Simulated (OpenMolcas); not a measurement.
Cr⁴⁺: multiconfigurational calculation

- system: Cr⁴⁺, among 4 point charges of −1.5 e at 1.79 Å, square (D4h), whose field is part of the energies.
- method: state-averaged SS-CASPT2, IPEA shift 0.25, imaginary shift 0.1 hartree, closed shells 3s 3p correlated, active space 2 electrons in the shell 3d, basis ANO-RCC-VTZP, DKH2 scalar Hamiltonian, spin-orbit coupling by RASSI with atomic mean-field integrals (OpenMolcas)

### Input
```
&GATEWAY
Coord
1

Cr 0.0 0.0 0.0
Basis=ANO-RCC-VTZP
Group=XYZ
NoMove
AngMom=0.0 0.0 0.0
AMFI
XField
2 Angstrom 0
1.790000 0.000000 0.000000 -1.500000
0.000000 1.790000 0.000000 -1.500000
&SEWARD
&RASSCF
FileOrb=start.orb
Symmetry=1
Spin=3
nActEl=2 0 0
Inactive=3 6
Ras2=5 0
CIRoot=10 10 1
SDav=10
CIMx=300
Iter=120 100
PrWF=0.3
OrbListing=Nothing
MaxOrb=0
>>> COPY $Project.JobIph JOB001
&RASSCF
FileOrb=start.orb
Symmetry=1
Spin=1
nActEl=2 0 0
Inactive=3 6
Ras2=5 0
CIRoot=15 15 1
SDav=15
CIMx=300
Iter=120 100
PrWF=0.3
OrbListing=Nothing
MaxOrb=0
>>> COPY $Project.JobIph JOB002
&RASSI
NrOfJobIphs=2 10 15
1 2 3 4 5 6 7 8 9 10
1 2 3 4 5 6 7 8 9 10 11 12 13 14 15
IphNames
JOB001
JOB002
EJob
SpinOrbit
DIPRint=1.0
SOCoupling=1000.0
Subsets=2
Property=9
'ANGMOM' 1 'ANGMOM' 2 'ANGMOM' 3 'MLTPL  1' 1 'MLTPL  1' 2 'MLTPL  1' 3
'AMFI' 1 'AMFI' 2 'AMFI' 3
SOProperty=3
'ANGMOM' 1 'ANGMOM' 2 'ANGMOM' 3
>>> COPY JOB001 $Project.JobIph
&CASPT2
Multistate=10 1 2 3 4 5 6 7 8 9 10
NoMult
Frozen=2 3
IPEA=0.25
Imaginary=0.1
MaxIter=60
WThr=0.0 0.3 0.05
PrWF=0.5
NoMix
>>> COPY JOB002 $Project.JobIph
&CASPT2
Multistate=15 1 2 3 4 5 6 7 8 9 10 11 12 13 14 15
NoMult
Frozen=2 3
IPEA=0.25
Imaginary=0.1
MaxIter=60
WThr=0.0 0.3 0.05
PrWF=0.5
NoMix
```

The file start.orb holds starting orbitals from an earlier step. A driver script formed the levels outside the program, from RASSI's spin-orbit matrix and the CASPT2 energies (for multi-state variants, the effective Hamiltonian), averaged over the components of each term or state. The log and the time are those of the CASPT2 step.

Launched with:
```bash
OMP_NUM_THREADS=1 MOLCAS_MEM=1689 MOLCAS_PROJECT=a pymolcas a.inp > a.log  # once for each step of the input, in one work folder
```

### Output (extracts)
```
--- CASPT2 ---
Orbital specifications:
      -----------------------

      Symmetry species                           1   2
                                                ag  au
      Frozen orbitals                            2   3
      Inactive orbitals                          1   3
      Active orbitals                            5   0
      Secondary orbitals                        22  23
      Deleted orbitals                           0   0
      Number of basis functions                 30  29
Type of calculation                        SS-CASPT2
      Fock operator                              state-specific
      IPEA shift                                 0.25
      Real shift                                 0.00
      Imaginary shift                            0.10
      The input orbitals will be transformed to quasi-canonical
Reference energy:       -1053.1271950617
      E2 (Non-variational):      -0.3001881470
      Shift correction:          -0.0000619590
      E2 (Variational):          -0.3002501060
      Total energy:           -1053.4274451677
      Residual norm:              0.0000001048
      Reference weight:           0.96176
      Contributions to the CASPT2 correlation energy
      Active & Virtual Only:         -0.0057965448
      One Inactive Excited:          -0.1097954942
      Two Inactive Excited:          -0.1845961081
Reference energy:       -1053.1223124321
      E2 (Non-variational):      -0.3015715286
      Shift correction:          -0.0000633359
      E2 (Variational):          -0.3016348645
      Total energy:           -1053.4239472966
      Residual norm:              0.0000003012
      Reference weight:           0.96135
      Contributions to the CASPT2 correlation energy
      Active & Virtual Only:         -0.0061157805
      One Inactive Excited:          -0.1103147461
      Two Inactive Excited:          -0.1851410020
::    CASPT2 Root  1     Total energy:  -1053.42744517
::    CASPT2 Root  2     Total energy:  -1053.42394730
::    CASPT2 Root  3     Total energy:  -1053.42394730
::    CASPT2 Root  4     Total energy:  -1053.40949810
::    CASPT2 Root  5     Total energy:  -1053.39830287
::    CASPT2 Root  6     Total energy:  -1053.39830287
::    CASPT2 Root  7     Total energy:  -1053.39256073
::    CASPT2 Root  8     Total energy:  -1053.34653447
::    CASPT2 Root  9     Total energy:  -1053.34653448
::    CASPT2 Root 10     Total energy:  -1053.28689653
--- CASPT2 ---
Orbital specifications:
      -----------------------

      Symmetry species                           1   2
                                                ag  au
      Frozen orbitals                            2   3
      Inactive orbitals                          1   3
      Active orbitals                            5   0
      Secondary orbitals                        22  23
      Deleted orbitals                           0   0
      Number of basis functions                 30  29
Type of calculation                        SS-CASPT2
      Fock operator                              state-specific
      IPEA shift                                 0.25
      Real shift                                 0.00
      Imaginary shift                            0.10
      The input orbitals will be transformed to quasi-canonical
Reference energy:       -1053.0528063442
      E2 (Non-variational):      -0.3143919970
      Shift correction:          -0.0000714215
      E2 (Variational):          -0.3144634185
      Total energy:           -1053.3672697628
      Residual norm:              0.0000001984
      Reference weight:           0.95848
      Contributions to the CASPT2 correlation energy
      Active & Virtual Only:         -0.0132722021
      One Inactive Excited:          -0.1088995176
      Two Inactive Excited:          -0.1922202773
Reference energy:       -1053.0500735088
      E2 (Non-variational):      -0.3073585853
      Shift correction:          -0.0000635836
      E2 (Variational):          -0.3074221689
      Total energy:           -1053.3574956777
      Residual norm:              0.0000000863
      Reference weight:           0.96086
      Contributions to the CASPT2 correlation energy
      Active & Virtual Only:         -0.0117698026
      One Inactive Excited:          -0.1080742835
      Two Inactive Excited:          -0.1875144992
::    CASPT2 Root  1     Total energy:  -1053.36726976
::    CASPT2 Root  2     Total energy:  -1053.35749568
::    CASPT2 Root  3     Total energy:  -1053.36291767
::    CASPT2 Root  4     Total energy:  -1053.36070005
::    CASPT2 Root  5     Total energy:  -1053.36070007
::    CASPT2 Root  6     Total energy:  -1053.33219707
::    CASPT2 Root  7     Total energy:  -1053.32692116
::    CASPT2 Root  8     Total energy:  -1053.32692115
::    CASPT2 Root  9     Total energy:  -1053.32322264
::    CASPT2 Root 10     Total energy:  -1053.30785799
::    CASPT2 Root 11     Total energy:  -1053.29389537
::    CASPT2 Root 12     Total energy:  -1053.29389542
::    CASPT2 Root 13     Total energy:  -1053.25065485
::    CASPT2 Root 14     Total energy:  -1053.24908301
::    CASPT2 Root 15     Total energy:  -1053.15680275
```

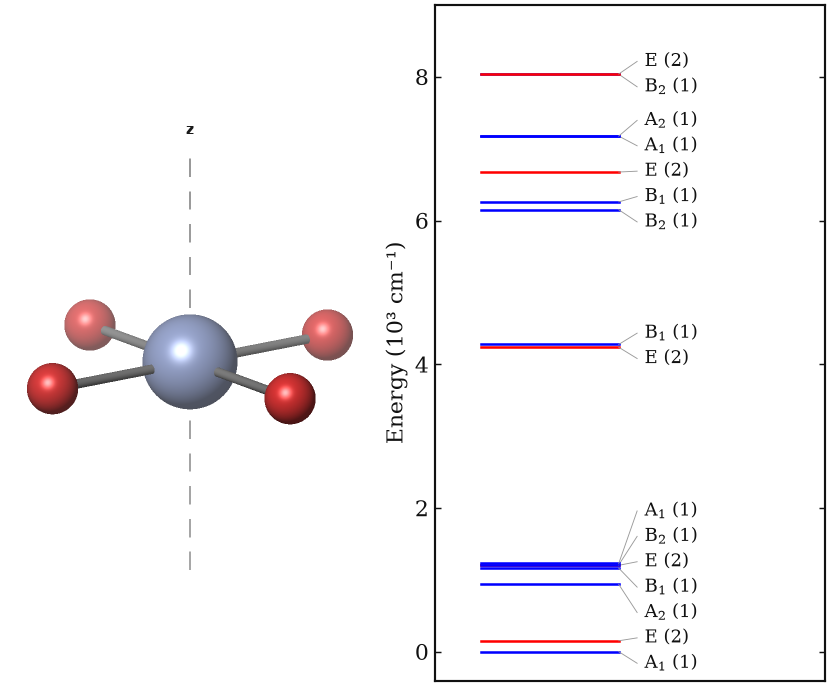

Cr⁴⁺ (3d²) among 4 point charges of −1.5 e at 1.79 Å, arranged as: square (D4h), with its levels. Labels give the representation in O, Td, D4 or D3 as the site allows (double group for half-integer spin) where it could be assigned and, in brackets, the degeneracy; spin-free states, where drawn, share the zero of the spin-orbit levels. The ground level is A₁, non-degenerate, 100 % from states of spin multiplicity 3. The next level lies at 152 cm⁻¹ (E).

### Summary

| quantity | value |
| --- | --- |
| outcome | converged |
| energy of the lowest spin-free term | −1053.42745 hartree |
| energy of the lowest spin-orbit level | −1053.42888 hartree |
| CASPT2 correlation energy | −0.3003 hartree |
| largest spread among components of a term | 0.0 cm⁻¹ |
| lowest reference weight | 0.953 |
| hardware | 1 CPU thread, shared host |
| wall time | 3 s |

### Remarks

To bear in mind: point charges lack covalency, field too small at true ligand charges.
